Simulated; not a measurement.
# C3H12AlOP: a spread of methods and bases

Aim: run C3H12AlOP under a spread of inputs, and see what each costs and gives.

The runs use an electronic-structure code, Gaussian basis; the settings change from run to run.

1 further run of the same task is left out (it didn't finish). Runs told in other sessions of the task aren't counted.

**1. The molecule**

The geometry comes from an earlier relaxation with PBE0-D4 in a triple-zeta def2 set; it is a stationary point, not always the lowest conformer.

SMILES `C[O][Al-]([CH3])([CH3])[PH3+]`, 18 atoms, charge 0, spin multiplicity 1.

Atoms are counted from 1 here; the program's logs count them from 0.

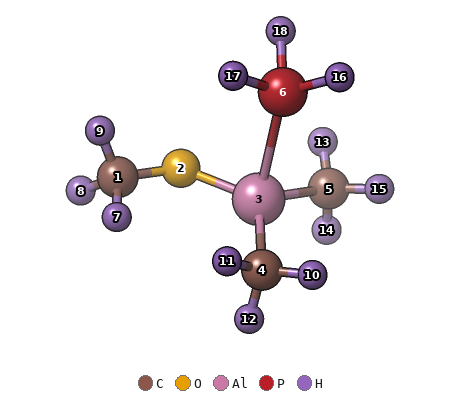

The geometry (carbon brown, oxygen amber, aluminium pink, phosphorus red, hydrogen purple); atoms are numbered from 1 in the order of the file.

**2. B97/aug-cc-pVDZ**

This run has coordinates scaled by 1.05.

in.yaml reads:

```yaml
crystal:
  periodic: [false, false, false]
  atoms:
    - {symbol: C, position_ang: [-0.060964, -2.367229, -1.212192]}
    - {symbol: O, position_ang: [-0.634390, -1.032341, -1.071034]}
    - {symbol: Al, position_ang: [0.066393, 0.502964, -0.419980]}
    - {symbol: C, position_ang: [2.095758, 0.556510, -0.049646]}
    - {symbol: C, position_ang: [-1.024441, 2.193966, -0.843148]}
    - {symbol: P, position_ang: [-0.912299, -0.053114, 2.086676]}
    - {symbol: H, position_ang: [1.080039, -2.389557, -1.035586]}
    - {symbol: H, position_ang: [-0.253325, -2.777604, -2.271030]}
    - {symbol: H, position_ang: [-0.539756, -3.108766, -0.468241]}
    - {symbol: H, position_ang: [2.379259, 1.428768, 0.643745]}
    - {symbol: H, position_ang: [2.494042, -0.408664, 0.430739]}
    - {symbol: H, position_ang: [2.684853, 0.707986, -1.026381]}
    - {symbol: H, position_ang: [-2.154748, 1.989040, -0.844807]}
    - {symbol: H, position_ang: [-0.757644, 2.598952, -1.886280]}
    - {symbol: H, position_ang: [-0.821340, 3.044461, -0.096642]}
    - {symbol: H, position_ang: [-0.751121, 0.724109, 3.340186]}
    - {symbol: H, position_ang: [-0.546831, -1.380247, 2.634643]}
    - {symbol: H, position_ang: [-2.382862, -0.217367, 2.143578]}
basis:
  gaussian: {orbitals: aug-cc-pVDZ}
hamiltonian: {xc: {name: B97}}
```

Run with:

```sh
dft run in.yaml --threads 4 --pin off --events-out ev --progress --plain --max-ram 11315MiB
```

Log:

```text
Functional definition: B97
  name "B97"
  cite "Becke, J. Chem. Phys. 107, 8554 (1997) doi:10.1063/1.475007"
  parameter cx = 0.1943
  parameter cx0 = 0.8094
  parameter cx1 = 0.5073
  parameter cx2 = 0.7481
  parameter css0 = 0.1737
  parameter css1 = 2.3487
  parameter css2 = -2.4868
  parameter cos0 = 0.9454
  parameter cos1 = 0.7471
  parameter cos2 = -4.5961
  exchange = spin_sum(e_x_unif_s*poly(b97_u_x, cx0, cx1, cx2)) + cx*exact_x
  correlation = spin_sum(e_c_pw_same_spin*poly(b97_u_same, css0, css1, css2))
      + integral(e_c_pw_opposite_spin*poly(b97_u_opposite, cos0, cos1, cos2))
2328 factors; their error is unknown
mean field evaluation 1: about -21217.7749 eV, gradient 9.0e1 eV
mean field evaluation 2: about -21103.8679 eV, gradient 2.0e2 eV
mean field evaluation 4: about -21236.7645 eV, gradient 8.9e0 eV
mean field evaluation 8: about -21237.0242 eV, gradient 3.6e-1 eV
mean field evaluation 16: about -21237.0894 eV, gradient 7.1e-4 eV
mean field -21237.08943383 eV, -780.4486416770 hartree, gradient 4.9e-5 eV, S^2 0.000000; 0 other end points of the search recorded, 0 dependent functions left out
reference -21237.08951039 eV, -780.4486444904 hartree; 33, 33 occupied and 221, 221 virtual orbitals, 2328 factors
Total energy: -21237.08951039 eV, -780.4486444904 hartree
```

It took 7.5 s on 4 threads of Intel Xeon Platinum 8488C, shared host; peak memory 0.87 GiB.

**3. HSE06/def2-mTZVPP**

Options: a point charge of 2.00 e beside it, D3(BJ) dispersion, the search for lower states set to off.

in.yaml reads:

```yaml
crystal:
  periodic: [false, false, false]
  atoms:
    - {symbol: C, position_ang: [-0.058061, -2.254504, -1.154469]}
    - {symbol: O, position_ang: [-0.604181, -0.983182, -1.020033]}
    - {symbol: Al, position_ang: [0.063231, 0.479013, -0.399981]}
    - {symbol: C, position_ang: [1.995960, 0.530009, -0.047282]}
    - {symbol: C, position_ang: [-0.975658, 2.089491, -0.802998]}
    - {symbol: P, position_ang: [-0.868856, -0.050585, 1.987311]}
    - {symbol: H, position_ang: [1.028609, -2.275768, -0.986272]}
    - {symbol: H, position_ang: [-0.241262, -2.645338, -2.162886]}
    - {symbol: H, position_ang: [-0.514053, -2.960730, -0.445944]}
    - {symbol: H, position_ang: [2.265961, 1.360731, 0.613090]}
    - {symbol: H, position_ang: [2.375279, -0.389204, 0.410228]}
    - {symbol: H, position_ang: [2.557002, 0.674272, -0.977506]}
    - {symbol: H, position_ang: [-2.052141, 1.894324, -0.804579]}
    - {symbol: H, position_ang: [-0.721565, 2.475193, -1.796457]}
    - {symbol: H, position_ang: [-0.782229, 2.899487, -0.092040]}
    - {symbol: H, position_ang: [-0.715353, 0.689627, 3.181129]}
    - {symbol: H, position_ang: [-0.520791, -1.314521, 2.509184]}
    - {symbol: H, position_ang: [-2.269392, -0.207016, 2.041503]}
basis:
  gaussian: {orbitals: def2-mTZVPP, point_charges: [{charge: 2.00, position_ang: [5.218, -0.894, -0.728]}]}
hamiltonian: {xc: {name: HSE06}, dispersion: d3bj}
scf: {lower_state_search: off}
```

The command is unchanged.

Log, shortened:

```text
Functional definition: HSE06
  name "HSE06"
  cite "Heyd, Scuseria & Ernzerhof, J. Chem. Phys. 118, 8207 (2003) doi:10.1063/1.1564060"
  cite "Krukau, Vydrov, Izmaylov & Scuseria, J. Chem. Phys. 125, 224106 (2006) doi:10.1063/1.2404663"
  cite "Heyd & Scuseria, J. Chem. Phys. 120, 7274 (2004) doi:10.1063/1.1668634"
  cite "Ernzerhof & Perdew, J. Chem. Phys. 109, 3313 (1998) doi:10.1063/1.476928"
  cite "Perdew, Burke & Ernzerhof, Phys. Rev. Lett. 77, 3865 (1996) doi:10.1103/PhysRevLett.77.3865"
  parent pbe
[...]
  # The whole range is PBE's own exchange, as in plane waves. The composition of these papers is wPBEh.
[...]
1900 factors; their error is unknown
147 factors; integrals over basis functions are off by at most 3.2e-7 eV
[...]
mean field -21230.63397953 eV, -780.2114081071 hartree, gradient 2.7e-6 eV, S^2 0.000000; 0 other end points of the search recorded, 0 dependent functions left out
reference -21230.63403175 eV, -780.2114100260 hartree; 33, 33 occupied and 157, 157 virtual orbitals, 1900 factors
Total energy: -21230.93597805 eV, -780.2225063482 hartree
Checks for a lower state left out: stability, starts, cluster_reference, orbital_swaps, neighbouring_geometries, increment
```

Run time: 1.6 s. Hardware: 4 threads of Intel Xeon Platinum 8488C, shared host; peak memory 0.53 GiB.

**4. PBEsol/def2-TZVPD**

Options: atoms shaken by 0.03 Å, D4 dispersion, high accuracy.

in.yaml reads:

```yaml
crystal:
  periodic: [false, false, false]
  atoms:
    - {symbol: C, position_ang: [-0.079560, -2.228612, -1.134183]}
    - {symbol: O, position_ang: [-0.659235, -0.995592, -1.049752]}
    - {symbol: Al, position_ang: [0.077346, 0.492404, -0.333308]}
    - {symbol: C, position_ang: [1.992937, 0.514898, -0.055633]}
    - {symbol: C, position_ang: [-0.982521, 2.102289, -0.801746]}
    - {symbol: P, position_ang: [-0.842294, -0.038460, 2.028351]}
    - {symbol: H, position_ang: [1.014554, -2.285243, -1.031211]}
    - {symbol: H, position_ang: [-0.250675, -2.646133, -2.158264]}
    - {symbol: H, position_ang: [-0.511867, -2.969503, -0.479165]}
    - {symbol: H, position_ang: [2.259826, 1.357240, 0.624875]}
    - {symbol: H, position_ang: [2.375810, -0.394338, 0.419059]}
    - {symbol: H, position_ang: [2.541031, 0.719787, -1.003521]}
    - {symbol: H, position_ang: [-2.053188, 1.900361, -0.788192]}
    - {symbol: H, position_ang: [-0.749828, 2.450369, -1.783642]}
    - {symbol: H, position_ang: [-0.788832, 2.911061, -0.015466]}
    - {symbol: H, position_ang: [-0.676937, 0.708379, 3.187262]}
    - {symbol: H, position_ang: [-0.547234, -1.310549, 2.500740]}
    - {symbol: H, position_ang: [-2.270263, -0.194133, 2.073672]}
basis:
  gaussian: {orbitals: def2-TZVPD}
hamiltonian: {xc: {name: PBEsol}, dispersion: d4}
accuracy: high
```

Launched as before.

Log:

```text
Functional definition: PBEsol
  name "PBEsol"
  cite "Perdew et al., Phys. Rev. Lett. 100, 136406 (2008) doi:10.1103/PhysRevLett.100.136406"
  cite "Perdew, Burke & Ernzerhof, Phys. Rev. Lett. 77, 3865 (1996) doi:10.1103/PhysRevLett.77.3865"
  parent pbesol
  exchange = pbesol_x
  correlation = pbesol_c
5862 factors; integrals over basis functions are off by at most 6.0e-9 eV
mean field evaluation 1: about -21150.7265 eV, gradient 1.1e2 eV
mean field evaluation 2: about -20915.1549 eV, gradient 2.6e2 eV
mean field evaluation 4: about -21176.6328 eV, gradient 1.5e1 eV
mean field evaluation 8: about -21177.2134 eV, gradient 6.1e-1 eV
mean field evaluation 16: about -21177.2106 eV, gradient 6.9e-4 eV
mean field -21177.21064470 eV, -778.2481367637 hartree, gradient 5.7e-8 eV, S^2 0.000000; 0 other end points of the search recorded, 0 dependent functions left out
reference -21177.21065149 eV, -778.2481370134 hartree; 33, 33 occupied and 312, 312 virtual orbitals, 5862 factors
Total energy: -21177.36203865 eV, -778.2537003887 hartree
```

It took 21 s on 4 threads of Intel Xeon Platinum 8488C, shared host; peak memory 4 GiB.

**5. HF/def2-mTZVPP**

This run has the search for lower states set to off.

in.yaml reads:

```yaml
crystal:
  periodic: [false, false, false]
  atoms:
    - {symbol: C, position_ang: [-0.058061, -2.254504, -1.154469]}
    - {symbol: O, position_ang: [-0.604181, -0.983182, -1.020033]}
    - {symbol: Al, position_ang: [0.063231, 0.479013, -0.399981]}
    - {symbol: C, position_ang: [1.995960, 0.530009, -0.047282]}
    - {symbol: C, position_ang: [-0.975658, 2.089491, -0.802998]}
    - {symbol: P, position_ang: [-0.868856, -0.050585, 1.987311]}
    - {symbol: H, position_ang: [1.028609, -2.275768, -0.986272]}
    - {symbol: H, position_ang: [-0.241262, -2.645338, -2.162886]}
    - {symbol: H, position_ang: [-0.514053, -2.960730, -0.445944]}
    - {symbol: H, position_ang: [2.265961, 1.360731, 0.613090]}
    - {symbol: H, position_ang: [2.375279, -0.389204, 0.410228]}
    - {symbol: H, position_ang: [2.557002, 0.674272, -0.977506]}
    - {symbol: H, position_ang: [-2.052141, 1.894324, -0.804579]}
    - {symbol: H, position_ang: [-0.721565, 2.475193, -1.796457]}
    - {symbol: H, position_ang: [-0.782229, 2.899487, -0.092040]}
    - {symbol: H, position_ang: [-0.715353, 0.689627, 3.181129]}
    - {symbol: H, position_ang: [-0.520791, -1.314521, 2.509184]}
    - {symbol: H, position_ang: [-2.269392, -0.207016, 2.041503]}
basis:
  gaussian: {orbitals: def2-mTZVPP}
hamiltonian: {xc: {name: HF}}
scf: {lower_state_search: off}
```

Launched as before.

Log:

```text
Functional definition: HF
  name "HF"
  cite "Fock, Z. Phys. 61, 126 (1930) doi:10.1007/BF01340294"
  parent pbe
  exchange = exact_x
  correlation = 0
these checks for a lower state are left out or cut short: stability, starts, cluster_reference, orbital_swaps, neighbouring_geometries, increment
2212 factors; their error is unknown
mean field evaluation 1: about -21170.6806 eV, gradient 4.9e1 eV
mean field evaluation 2: about -21174.8880 eV, gradient 2.8e1 eV
mean field evaluation 4: about -21176.4051 eV, gradient 1.7e0 eV
mean field evaluation 8: about -21176.4146 eV, gradient 6.0e-2 eV
mean field -21176.90303359 eV, -778.2368322639 hartree, gradient 5.9e-6 eV, S^2 0.000000; 0 other end points of the search recorded, 0 dependent functions left out
reference -21176.90303359 eV, -778.2368322639 hartree; 33, 33 occupied and 157, 157 virtual orbitals, 2212 factors
Total energy: -21176.90303359 eV, -778.2368322639 hartree
Checks for a lower state left out: stability, starts, cluster_reference, orbital_swaps, neighbouring_geometries, increment
```

It took 0.85 s on 4 threads of Intel Xeon Platinum 8488C, shared host; peak memory 0.51 GiB.

**6. B3LYP/6-31G**

Options: D3(BJ) dispersion.

Edit in.yaml of step 5 so:

```diff
@@ -22,4 +22,3 @@
 basis:
-  gaussian: {orbitals: def2-mTZVPP}
-hamiltonian: {xc: {name: HF}}
-scf: {lower_state_search: off}
+  gaussian: {orbitals: 6-31G}
+hamiltonian: {xc: {name: B3LYP}, dispersion: d3bj}
```

Same command.

Log, shortened:

```text
Functional definition: B3LYP
  name "B3LYP"
  cite "Stephens, Devlin, Chabalowski & Frisch, J. Phys. Chem. 98, 11623 (1994) doi:10.1021/j100096a001"
  cite "Becke, Phys. Rev. A 38, 3098 (1988) doi:10.1103/PhysRevA.38.3098"
  cite "Lee, Yang & Parr, Phys. Rev. B 37, 785 (1988) doi:10.1103/PhysRevB.37.785"
  cite "Vosko, Wilk & Nusair, Can. J. Phys. 58, 1200 (1980) doi:10.1139/p80-159"
[...]
1118 factors; integrals over basis functions are off by at most 2.3e-4 eV
[...]
mean field -21238.43965552 eV, -780.4982614089 hartree, gradient 1.3e-5 eV, S^2 0.000000; 0 other end points of the search recorded, 0 dependent functions left out
reference -21238.43997372 eV, -780.4982731024 hartree; 33, 33 occupied and 53, 53 virtual orbitals, 1118 factors
Total energy: -21239.13726078 eV, -780.5238979292 hartree
```

Run time: 1 s. Hardware: 4 threads of Intel Xeon Platinum 8488C, shared host.

[end of part 1 of 2]
